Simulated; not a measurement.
# Counting the atoms in a cell of LiAu

LiAu, cubic, space group Pm3̄m (No. 221); a = 3.056 Å. The picture shows the structure after relaxing cell and atoms with PBEsol.

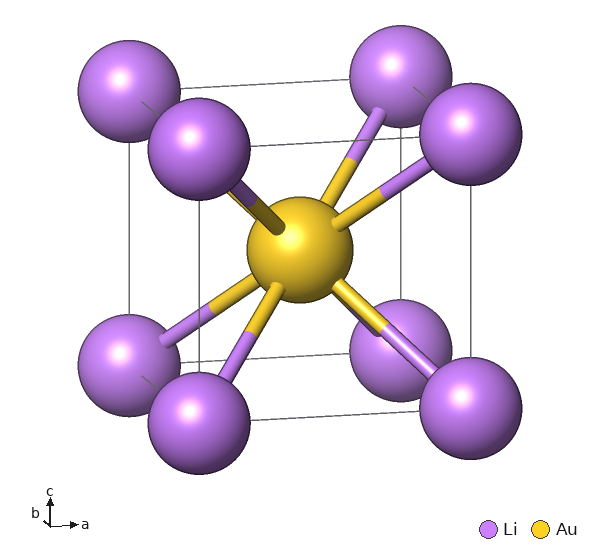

An atom on a face belongs half to this cell, one on an edge a quarter and one at a corner an eighth, since the neighbouring cells share it. That gives:

| element | place | drawn | share of each | atoms |
| --- | --- | --- | --- | --- |
| Li | at a corner | 8 | 1/8 | 1 |
| Au | inside | 1 | 1 | 1 |

So the cell holds 1 Li and 1 Au, which is one formula unit of LiAu.

Its volume is 28.55 Å³ and the atoms in it weigh 203.91 u, so the density is 203.91 × 1.6605 / 28.55 = 11.86 g/cm³.

The structure is taken as given: this run doesn't tell whether it is the form that the compound takes at room conditions.

Cost of the run (cell relaxation, PBEsol, LiAu, 2 atoms, k-mesh 14×14×14, cutoff 420 eV): 3 s of wall time on 4 threads of Intel Xeon Platinum 8488C (Sapphire Rapids), shared host.
